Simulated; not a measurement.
# GaH3+ (doublet): B2PLYP, RPA-PBE over a scan of the distance Ga1–H3, cc-pVDZ

How well do these functionals follow the top wave-function level for GaH3+ (doublet) over a scan of the distance Ga1–H3?

Program: an electronic-structure code, Gaussian basis. Level of theory: cc-pVDZ, all electrons in the functionals, frozen cores in the correlation of double hybrids and RPA. These are calculated values, not measurements.

The runs, in order: B2PLYP, RPA-PBE, at 1.250 Å; 1.356 Å; 1.532 Å; 1.702 Å; 1.864 Å; 2.118 Å; 2.428 Å; 2.894 Å; 3.335 Å; 4.154 Å; 5.181 Å.

37 further runs of the same task are left out: 23 for a known fault of the program, 12 that didn't finish, 2 set aside as unsound or not needed. Runs told in other sessions of the task aren't counted.

## (1) The geometry

The geometry derives from a PBE0/def2-TZVP stationary point (not a proven minimum). One bond is set to the value named and the two fragments are kept rigid. No spin-orbit coupling is included. The filled d shell of Ga may be among the frozen orbitals whatever the setting's name suggests.

4 atoms, charge 1, spin multiplicity 2.

Atoms are counted from 1 here; the program's logs count them from 0.

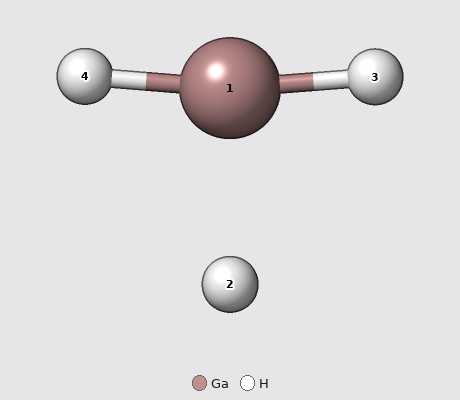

The geometry (gallium pink, hydrogen white); atoms are numbered from 1 in the order of the file.

No dispersion term is added.

The geometry shown and the zero of energy belong to the point 1.532 Å. The yardstick, FCI, and other wave-function levels (R restricted, U unrestricted, valence and pair active spaces) come from earlier runs.

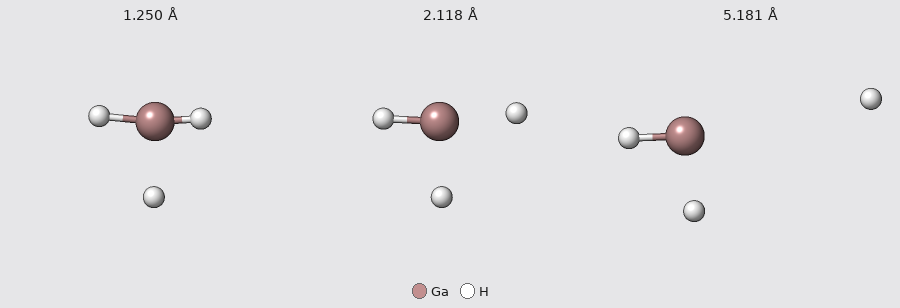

Three points of the scan; sticks are drawn by distance.

## (2) B2PLYP, 1.250 Å

Input file in.yaml:

```yaml
crystal:
  periodic: [false, false, false]
  atoms:
    - {symbol: Ga, position_ang: [0.000000, 0.025645, -0.003895]}
    - {symbol: H, position_ang: [0.000000, -2.046946, -0.003895]}
    - {symbol: H, position_ang: [0.000000, 0.125270, -1.249919]}
    - {symbol: H, position_ang: [0.000000, 0.147750, 1.523275]}
basis:
  gaussian: {orbitals: cc-pVDZ}
total_charge: 1
magnetization: {spin_polarized: true, initial_magnetization: 1}
hamiltonian: {xc: {name: B2PLYP}}
correlation: {electrons: outside_noble_gas}
```

Command:

```bash
$ dft run in.yaml --threads 1 --pin off --events-out ev --progress --plain --max-ram 2393MiB
```

Log:

```text
Functional definition: B2PLYP
  name "B2PLYP"
  cite "Grimme, J. Chem. Phys. 124, 034108 (2006) doi:10.1063/1.2148954"
  cite "Becke, Phys. Rev. A 38, 3098 (1988) doi:10.1103/PhysRevA.38.3098"
  cite "Lee, Yang & Parr, Phys. Rev. B 37, 785 (1988) doi:10.1103/PhysRevB.37.785"
  parameter a = 0.53
  parameter c = 0.27
  exchange = (1 - a)*b88_x + a*exact_x
  correlation = (1 - c)*lyp_c + c*(mp2_os + mp2_ss)
450 factors; integrals over basis functions are off by at most 1.4e-3 eV
mean field evaluation 1: about -52401.2569 eV, gradient 6.5e0 eV
mean field evaluation 2: about -52401.2607 eV, gradient 6.4e0 eV
mean field evaluation 4: about -52401.7376 eV, gradient 4.1e-1 eV
mean field evaluation 8: about -52401.7417 eV, gradient 1.3e-2 eV
mean field evaluation 16: about -52401.7417 eV, gradient 2.0e-5 eV
mean field -52401.74171481 eV, -1925.7284888431 hartree, gradient 4.6e-6 eV, S^2 0.752430; 0 other end points of the search recorded, 0 dependent functions left out
14 core orbitals not correlated: weight in the atoms' cores, before any rotation towards them, 0.990 or more for the frozen orbitals, at most 0.007 for the correlated occupied ones
reference -52401.74184558 eV, -1925.7284936486 hartree; 3, 2 occupied and 25, 26 virtual orbitals, 450 factors
second order -1.72708416 eV of doubles, -0.00000000 eV of singles
Total energy: -52402.20815830 eV, -1925.7456303251 hartree
```

Wall time 1.4 s (1 thread of Arm Neoverse V1, shared host).

From the report: ⟨S²⟩ of the determinant 0.752 (pure doublet: 0.75).

## (3) B2PLYP, 1.356 Å

Input file in.yaml:

```yaml
crystal:
  periodic: [false, false, false]
  atoms:
    - {symbol: Ga, position_ang: [0.000000, 0.025527, -0.002431]}
    - {symbol: H, position_ang: [0.000000, -2.047064, -0.002431]}
    - {symbol: H, position_ang: [0.000000, 0.133602, -1.354118]}
    - {symbol: H, position_ang: [0.000000, 0.147632, 1.524739]}
basis:
  gaussian: {orbitals: cc-pVDZ}
total_charge: 1
magnetization: {spin_polarized: true, initial_magnetization: 1}
hamiltonian: {xc: {name: B2PLYP}}
correlation: {electrons: outside_noble_gas}
```

Launched as before.

Log, shortened:

```text
Functional definition: B2PLYP
  name "B2PLYP"
  cite "Grimme, J. Chem. Phys. 124, 034108 (2006) doi:10.1063/1.2148954"
  cite "Becke, Phys. Rev. A 38, 3098 (1988) doi:10.1103/PhysRevA.38.3098"
  cite "Lee, Yang & Parr, Phys. Rev. B 37, 785 (1988) doi:10.1103/PhysRevB.37.785"
[...]
450 factors; integrals over basis functions are off by at most 1.4e-3 eV
[...]
mean field -52402.41769273 eV, -1925.7533305734 hartree, gradient 1.2e-6 eV, S^2 0.752524; 0 other end points of the search recorded, 0 dependent functions left out
14 core orbitals not correlated: weight in the atoms' cores, before any rotation towards them, 0.993 or more for the frozen orbitals, at most 0.004 for the correlated occupied ones
reference -52402.41782416 eV, -1925.7533354032 hartree; 3, 2 occupied and 25, 26 virtual orbitals, 450 factors
second order -1.74456877 eV of doubles, -0.00000000 eV of singles
Total energy: -52402.88885773 eV, -1925.7706455676 hartree
```

Wall time 1.5 s (1 thread of Arm Neoverse V1, shared host).

From the report: ⟨S²⟩ of the determinant 0.753 (pure doublet: 0.75).

## (4) B2PLYP, 1.532 Å

Input file in.yaml:

```yaml
crystal:
  periodic: [false, false, false]
  atoms:
    - {symbol: Ga, position_ang: [0.000000, 0.025333, 0.000000]}
    - {symbol: H, position_ang: [0.000000, -2.047258, 0.000000]}
    - {symbol: H, position_ang: [0.000000, 0.147438, -1.527170]}
    - {symbol: H, position_ang: [0.000000, 0.147438, 1.527170]}
basis:
  gaussian: {orbitals: cc-pVDZ}
total_charge: 1
magnetization: {spin_polarized: true, initial_magnetization: 1}
hamiltonian: {xc: {name: B2PLYP}}
correlation: {electrons: outside_noble_gas}
```

Launched as before.

Log, shortened:

```text
Functional definition: B2PLYP
  name "B2PLYP"
  cite "Grimme, J. Chem. Phys. 124, 034108 (2006) doi:10.1063/1.2148954"
  cite "Becke, Phys. Rev. A 38, 3098 (1988) doi:10.1103/PhysRevA.38.3098"
  cite "Lee, Yang & Parr, Phys. Rev. B 37, 785 (1988) doi:10.1103/PhysRevB.37.785"
[...]
450 factors; integrals over basis functions are off by at most 1.4e-3 eV
[...]
mean field -52402.75137387 eV, -1925.7655931292 hartree, gradient 3.9e-6 eV, S^2 0.752815; 0 other end points of the search recorded, 0 dependent functions left out
14 core orbitals not correlated: weight in the atoms' cores, before any rotation towards them, 0.996 or more for the frozen orbitals, at most 0.002 for the correlated occupied ones
reference -52402.75150565 eV, -1925.7655979721 hartree; 3, 2 occupied and 25, 26 virtual orbitals, 450 factors
second order -1.78933363 eV of doubles, -0.00000000 eV of singles
Total energy: -52403.23462573 eV, -1925.7833523075 hartree
```

Run time: 1.4 s. Hardware: 1 thread of Arm Neoverse V1, shared host.

From the report: ⟨S²⟩ of the determinant 0.753 (pure doublet: 0.75).

## (5) B2PLYP, 1.702 Å

Input file in.yaml:

```yaml
crystal:
  periodic: [false, false, false]
  atoms:
    - {symbol: Ga, position_ang: [0.000000, 0.025145, 0.002347]}
    - {symbol: H, position_ang: [0.000000, -2.047446, 0.002347]}
    - {symbol: H, position_ang: [0.000000, 0.160796, -1.694238]}
    - {symbol: H, position_ang: [0.000000, 0.147250, 1.529517]}
basis:
  gaussian: {orbitals: cc-pVDZ}
total_charge: 1
magnetization: {spin_polarized: true, initial_magnetization: 1}
hamiltonian: {xc: {name: B2PLYP}}
correlation: {electrons: outside_noble_gas}
```

Same command.

Log, shortened:

```text
Functional definition: B2PLYP
  name "B2PLYP"
  cite "Grimme, J. Chem. Phys. 124, 034108 (2006) doi:10.1063/1.2148954"
  cite "Becke, Phys. Rev. A 38, 3098 (1988) doi:10.1103/PhysRevA.38.3098"
  cite "Lee, Yang & Parr, Phys. Rev. B 37, 785 (1988) doi:10.1103/PhysRevB.37.785"
[...]
450 factors; integrals over basis functions are off by at most 1.4e-3 eV
[...]
mean field -52402.56056167 eV, -1925.7585809101 hartree, gradient 6.5e-6 eV, S^2 0.753573; 0 other end points of the search recorded, 0 dependent functions left out
14 core orbitals not correlated: weight in the atoms' cores, before any rotation towards them, 0.997 or more for the frozen orbitals, at most 0.001 for the correlated occupied ones
reference -52402.56069462 eV, -1925.7585857960 hartree; 3, 2 occupied and 25, 26 virtual orbitals, 450 factors
second order -1.85095652 eV of doubles, -0.00000000 eV of singles
Total energy: -52403.06045288 eV, -1925.7769515733 hartree
```

It took 1.6 s on 1 thread of Arm Neoverse V1, shared host.

From the report: ⟨S²⟩ of the determinant 0.754 (pure doublet: 0.75).

From 1.532 Å: +4.0 kcal/mol.

## (6) B2PLYP, 1.864 Å

Input file in.yaml:

```yaml
crystal:
  periodic: [false, false, false]
  atoms:
    - {symbol: Ga, position_ang: [0.000000, 0.024966, 0.004585]}
    - {symbol: H, position_ang: [0.000000, -2.047625, 0.004585]}
    - {symbol: H, position_ang: [0.000000, 0.173529, -1.853486]}
    - {symbol: H, position_ang: [0.000000, 0.147071, 1.531755]}
basis:
  gaussian: {orbitals: cc-pVDZ}
total_charge: 1
magnetization: {spin_polarized: true, initial_magnetization: 1}
hamiltonian: {xc: {name: B2PLYP}}
correlation: {electrons: outside_noble_gas}
```

Same command.

Log, shortened:

```text
Functional definition: B2PLYP
  name "B2PLYP"
  cite "Grimme, J. Chem. Phys. 124, 034108 (2006) doi:10.1063/1.2148954"
  cite "Becke, Phys. Rev. A 38, 3098 (1988) doi:10.1103/PhysRevA.38.3098"
  cite "Lee, Yang & Parr, Phys. Rev. B 37, 785 (1988) doi:10.1103/PhysRevB.37.785"
[...]
450 factors; integrals over basis functions are off by at most 1.4e-3 eV
[...]
mean field -52402.15406595 eV, -1925.7436424680 hartree, gradient 5.2e-6 eV, S^2 0.756600; 0 other end points of the search recorded, 0 dependent functions left out
14 core orbitals not correlated: weight in the atoms' cores, before any rotation towards them, 0.997 or more for the frozen orbitals, at most 0.001 for the correlated occupied ones
reference -52402.15420001 eV, -1925.7436473946 hartree; 3, 2 occupied and 25, 26 virtual orbitals, 450 factors
second order -1.92443820 eV of doubles, -0.00000000 eV of singles
Total energy: -52402.67379833 eV, -1925.7627422804 hartree
```

Wall time 1.7 s (1 thread of Arm Neoverse V1, shared host).

From the report: ⟨S²⟩ of the determinant 0.757 (pure doublet: 0.75).

From 1.532 Å: +12.9 kcal/mol.

## (7) B2PLYP, 2.118 Å

Input file in.yaml:

```yaml
crystal:
  periodic: [false, false, false]
  atoms:
    - {symbol: Ga, position_ang: [0.000000, 0.024686, 0.008093]}
    - {symbol: H, position_ang: [0.000000, -2.047905, 0.008093]}
    - {symbol: H, position_ang: [0.000000, 0.193492, -2.103169]}
    - {symbol: H, position_ang: [0.000000, 0.146791, 1.535263]}
basis:
  gaussian: {orbitals: cc-pVDZ}
total_charge: 1
magnetization: {spin_polarized: true, initial_magnetization: 1}
hamiltonian: {xc: {name: B2PLYP}}
correlation: {electrons: outside_noble_gas}
```

Launched as before.

Log, shortened:

```text
Functional definition: B2PLYP
  name "B2PLYP"
  cite "Grimme, J. Chem. Phys. 124, 034108 (2006) doi:10.1063/1.2148954"
  cite "Becke, Phys. Rev. A 38, 3098 (1988) doi:10.1103/PhysRevA.38.3098"
  cite "Lee, Yang & Parr, Phys. Rev. B 37, 785 (1988) doi:10.1103/PhysRevB.37.785"
[...]
450 factors; integrals over basis functions are off by at most 1.4e-3 eV
[...]
mean field -52401.38607642 eV, -1925.7154193733 hartree, gradient 9.1e-6 eV, S^2 0.833490; 2 other end points of the search recorded, 0 dependent functions left out
14 core orbitals not correlated: weight in the atoms' cores, before any rotation towards them, 0.997 or more for the frozen orbitals, at most 0.001 for the correlated occupied ones
reference -52401.38621196 eV, -1925.7154243542 hartree; 3, 2 occupied and 25, 26 virtual orbitals, 450 factors
second order -1.93945432 eV of doubles, -0.00000000 eV of singles
Total energy: -52401.90986462 eV, -1925.7346682347 hartree
```

Run time: 2.1 s. Hardware: 1 thread of Arm Neoverse V1, shared host.

From the report: ⟨S²⟩ of the determinant 0.833 (pure doublet: 0.75).

From 1.532 Å: +30.5 kcal/mol.

## (8) B2PLYP, 2.428 Å

Input file in.yaml:

```yaml
crystal:
  periodic: [false, false, false]
  atoms:
    - {symbol: Ga, position_ang: [0.000000, 0.024344, 0.012374]}
    - {symbol: H, position_ang: [0.000000, -2.048247, 0.012374]}
    - {symbol: H, position_ang: [0.000000, 0.217857, -2.407902]}
    - {symbol: H, position_ang: [0.000000, 0.146449, 1.539544]}
basis:
  gaussian: {orbitals: cc-pVDZ}
total_charge: 1
magnetization: {spin_polarized: true, initial_magnetization: 1}
hamiltonian: {xc: {name: B2PLYP}}
correlation: {electrons: outside_noble_gas}
```

Launched as before.

Log, shortened:

```text
Functional definition: B2PLYP
  name "B2PLYP"
  cite "Grimme, J. Chem. Phys. 124, 034108 (2006) doi:10.1063/1.2148954"
  cite "Becke, Phys. Rev. A 38, 3098 (1988) doi:10.1103/PhysRevA.38.3098"
  cite "Lee, Yang & Parr, Phys. Rev. B 37, 785 (1988) doi:10.1103/PhysRevB.37.785"
[...]
450 factors; integrals over basis functions are off by at most 1.4e-3 eV
[...]
mean field -52400.70092992 eV, -1925.6902407038 hartree, gradient 2.2e-6 eV, S^2 1.118597; 3 other end points of the search recorded, 0 dependent functions left out
14 core orbitals not correlated: weight in the atoms' cores, before any rotation towards them, 0.997 or more for the frozen orbitals, at most 0.001 for the correlated occupied ones
reference -52400.70106826 eV, -1925.6902457877 hartree; 3, 2 occupied and 25, 26 virtual orbitals, 450 factors
second order -1.59242429 eV of doubles, -0.00000000 eV of singles
Total energy: -52401.13102282 eV, -1925.7060463263 hartree
```

Run time: 5.5 s. Hardware: 1 thread of Arm Neoverse V1, shared host.

From the report: ⟨S²⟩ of the determinant 1.119 (pure doublet: 0.75).

From 1.532 Å: +48.5 kcal/mol.

## (9) B2PLYP, 2.894 Å

Input file in.yaml:

```yaml
crystal:
  periodic: [false, false, false]
  atoms:
    - {symbol: Ga, position_ang: [0.000000, 0.023829, 0.018810]}
    - {symbol: H, position_ang: [0.000000, -2.048762, 0.018810]}
    - {symbol: H, position_ang: [0.000000, 0.254483, -2.865983]}
    - {symbol: H, position_ang: [0.000000, 0.145934, 1.545980]}
basis:
  gaussian: {orbitals: cc-pVDZ}
total_charge: 1
magnetization: {spin_polarized: true, initial_magnetization: 1}
hamiltonian: {xc: {name: B2PLYP}}
correlation: {electrons: outside_noble_gas}
```

The command is unchanged.

Log, shortened:

```text
Functional definition: B2PLYP
  name "B2PLYP"
  cite "Grimme, J. Chem. Phys. 124, 034108 (2006) doi:10.1063/1.2148954"
  cite "Becke, Phys. Rev. A 38, 3098 (1988) doi:10.1103/PhysRevA.38.3098"
  cite "Lee, Yang & Parr, Phys. Rev. B 37, 785 (1988) doi:10.1103/PhysRevB.37.785"
[...]
450 factors; integrals over basis functions are off by at most 1.4e-3 eV
[...]
mean field -52400.24856658 eV, -1925.6736166576 hartree, gradient 2.3e-6 eV, S^2 1.337246; 6 other end points of the search recorded, 0 dependent functions left out
14 core orbitals not correlated: weight in the atoms' cores, before any rotation towards them, 0.998 or more for the frozen orbitals, at most 0.002 for the correlated occupied ones
reference -52400.24871109 eV, -1925.6736219683 hartree; 3, 2 occupied and 25, 26 virtual orbitals, 450 factors
second order -1.38195835 eV of doubles, -0.00000000 eV of singles
Total energy: -52400.62183985 eV, -1925.6873341971 hartree
```

Wall time 5 s (1 thread of Arm Neoverse V1, shared host).

From the report: ⟨S²⟩ of the determinant 1.337 (pure doublet: 0.75). The determinant of B2PLYP (⟨S²⟩ 1.34) is far from a pure spin state, so its energy mixes those of several spin states; that is harmless only where they are near-degenerate.

From 1.532 Å: +60.3 kcal/mol.

## (10) B2PLYP, 3.335 Å

Input file in.yaml:

```yaml
crystal:
  periodic: [false, false, false]
  atoms:
    - {symbol: Ga, position_ang: [0.000000, 0.023342, 0.024901]}
    - {symbol: H, position_ang: [0.000000, -2.049249, 0.024901]}
    - {symbol: H, position_ang: [0.000000, 0.289144, -3.299490]}
    - {symbol: H, position_ang: [0.000000, 0.145447, 1.552071]}
basis:
  gaussian: {orbitals: cc-pVDZ}
total_charge: 1
magnetization: {spin_polarized: true, initial_magnetization: 1}
hamiltonian: {xc: {name: B2PLYP}}
correlation: {electrons: outside_noble_gas}
```

The command is unchanged.

Log, shortened:

```text
Functional definition: B2PLYP
  name "B2PLYP"
  cite "Grimme, J. Chem. Phys. 124, 034108 (2006) doi:10.1063/1.2148954"
  cite "Becke, Phys. Rev. A 38, 3098 (1988) doi:10.1103/PhysRevA.38.3098"
  cite "Lee, Yang & Parr, Phys. Rev. B 37, 785 (1988) doi:10.1103/PhysRevB.37.785"
[...]
450 factors; integrals over basis functions are off by at most 1.4e-3 eV
[...]
mean field -52400.09176095 eV, -1925.6678541569 hartree, gradient 1.2e-6 eV, S^2 1.410970; 8 other end points of the search recorded, 0 dependent functions left out
14 core orbitals not correlated: weight in the atoms' cores, before any rotation towards them, 0.998 or more for the frozen orbitals, at most 0.002 for the correlated occupied ones
reference -52400.09191231 eV, -1925.6678597195 hartree; 3, 2 occupied and 25, 26 virtual orbitals, 450 factors
second order -1.33131381 eV of doubles, -0.00000000 eV of singles
Total energy: -52400.45136704 eV, -1925.6810694371 hartree
```

Run time: 5.5 s. Hardware: 1 thread of Arm Neoverse V1, shared host.

From the report: ⟨S²⟩ of the determinant 1.411 (pure doublet: 0.75). The determinant of B2PLYP (⟨S²⟩ 1.41) is far from a pure spin state, so its energy mixes those of several spin states; that is harmless only where they are near-degenerate.

From 1.532 Å: +64.2 kcal/mol.

## (11) B2PLYP, 4.154 Å

Input file in.yaml:

```yaml
crystal:
  periodic: [false, false, false]
  atoms:
    - {symbol: Ga, position_ang: [0.000000, 0.022438, 0.036213]}
    - {symbol: H, position_ang: [0.000000, -2.050153, 0.036213]}
    - {symbol: H, position_ang: [0.000000, 0.353514, -4.104573]}
    - {symbol: H, position_ang: [0.000000, 0.144543, 1.563383]}
basis:
  gaussian: {orbitals: cc-pVDZ}
total_charge: 1
magnetization: {spin_polarized: true, initial_magnetization: 1}
hamiltonian: {xc: {name: B2PLYP}}
correlation: {electrons: outside_noble_gas}
```

The command is unchanged.

Log, shortened:

```text
Functional definition: B2PLYP
  name "B2PLYP"
  cite "Grimme, J. Chem. Phys. 124, 034108 (2006) doi:10.1063/1.2148954"
  cite "Becke, Phys. Rev. A 38, 3098 (1988) doi:10.1103/PhysRevA.38.3098"
  cite "Lee, Yang & Parr, Phys. Rev. B 37, 785 (1988) doi:10.1103/PhysRevB.37.785"
[...]
450 factors; integrals over basis functions are off by at most 1.4e-3 eV
[...]
mean field -52400.00385558 eV, -1925.6646236943 hartree, gradient 2.7e-6 eV, S^2 1.450534; 8 other end points of the search recorded, 0 dependent functions left out
14 core orbitals not correlated: weight in the atoms' cores, before any rotation towards them, 0.998 or more for the frozen orbitals, at most 0.002 for the correlated occupied ones
reference -52400.00402572 eV, -1925.6646299468 hartree; 3, 2 occupied and 25, 26 virtual orbitals, 450 factors
second order -1.30374237 eV of doubles, -0.00000000 eV of singles
Total energy: -52400.35603616 eV, -1925.6775660919 hartree
```

Wall time 6.5 s (1 thread of Arm Neoverse V1, shared host).

From the report: ⟨S²⟩ of the determinant 1.451 (pure doublet: 0.75). The determinant of B2PLYP (⟨S²⟩ 1.45) is far from a pure spin state, so its energy mixes those of several spin states; that is harmless only where they are near-degenerate.

From 1.532 Å: +66.4 kcal/mol.

## (12) B2PLYP, 5.181 Å

Input file in.yaml:

```yaml
crystal:
  periodic: [false, false, false]
  atoms:
    - {symbol: Ga, position_ang: [0.000000, 0.021304, 0.050397]}
    - {symbol: H, position_ang: [0.000000, -2.051287, 0.050397]}
    - {symbol: H, position_ang: [0.000000, 0.434233, -5.114121]}
    - {symbol: H, position_ang: [0.000000, 0.143409, 1.577567]}
basis:
  gaussian: {orbitals: cc-pVDZ}
total_charge: 1
magnetization: {spin_polarized: true, initial_magnetization: 1}
hamiltonian: {xc: {name: B2PLYP}}
correlation: {electrons: outside_noble_gas}
```

Launched as before.

Log, shortened:

```text
Functional definition: B2PLYP
  name "B2PLYP"
  cite "Grimme, J. Chem. Phys. 124, 034108 (2006) doi:10.1063/1.2148954"
  cite "Becke, Phys. Rev. A 38, 3098 (1988) doi:10.1103/PhysRevA.38.3098"
  cite "Lee, Yang & Parr, Phys. Rev. B 37, 785 (1988) doi:10.1103/PhysRevB.37.785"
[...]
450 factors; integrals over basis functions are off by at most 1.4e-3 eV
[...]
mean field -52399.98346920 eV, -1925.6638745085 hartree, gradient 2.7e-6 eV, S^2 1.457157; 8 other end points of the search recorded, 0 dependent functions left out
14 core orbitals not correlated: weight in the atoms' cores, before any rotation towards them, 0.998 or more for the frozen orbitals, at most 0.002 for the correlated occupied ones
reference -52399.98365114 eV, -1925.6638811946 hartree; 3, 2 occupied and 25, 26 virtual orbitals, 450 factors
second order -1.29807905 eV of doubles, -0.00000000 eV of singles
Total energy: -52400.33413248 eV, -1925.6767611464 hartree
```

Run time: 6 s. Hardware: 1 thread of Arm Neoverse V1, shared host.

From the report: ⟨S²⟩ of the determinant 1.457 (pure doublet: 0.75). The determinant of B2PLYP (⟨S²⟩ 1.46) is far from a pure spin state, so its energy mixes those of several spin states; that is harmless only where they are near-degenerate.

From 1.532 Å: +66.9 kcal/mol.

## (13) RPA-PBE, 1.250 Å

Input file in.yaml:

```yaml
crystal:
  periodic: [false, false, false]
  atoms:
    - {symbol: Ga, position_ang: [0.000000, 0.025645, -0.003895]}
    - {symbol: H, position_ang: [0.000000, -2.046946, -0.003895]}
    - {symbol: H, position_ang: [0.000000, 0.125270, -1.249919]}
    - {symbol: H, position_ang: [0.000000, 0.147750, 1.523275]}
basis:
  gaussian: {orbitals: cc-pVDZ}
total_charge: 1
magnetization: {spin_polarized: true, initial_magnetization: 1}
hamiltonian: {xc: {name: PBE}}
correlation: {method: rpa, electrons: outside_noble_gas}
```

Same command.

Log, shortened:

```text
Functional definition: PBE
  name "PBE"
  cite "Perdew, Burke & Ernzerhof, Phys. Rev. Lett. 77, 3865 (1996) doi:10.1103/PhysRevLett.77.3865"
  parent pbe
[...]
450 factors; integrals over basis functions are off by at most 1.4e-3 eV
[...]
mean field -52405.55199114 eV, -1925.8685139154 hartree, gradient 6.1e-6 eV, S^2 0.751467; 0 other end points of the search recorded, 0 dependent functions left out
14 core orbitals not correlated: weight in the atoms' cores, before any rotation towards them, 0.983 or more for the frozen orbitals, at most 0.011 for the correlated occupied ones
reference -52368.96095009 eV, -1924.5238179593 hartree; 3, 2 occupied and 25, 26 virtual orbitals, 450 factors
Total energy: -52372.76240103 eV, -1924.6635187044 hartree
```

It took 1.2 s on 1 thread of Arm Neoverse V1, shared host.

From the report: ⟨S²⟩ of the determinant 0.751 (pure doublet: 0.75).

[end of part 1 of 2]
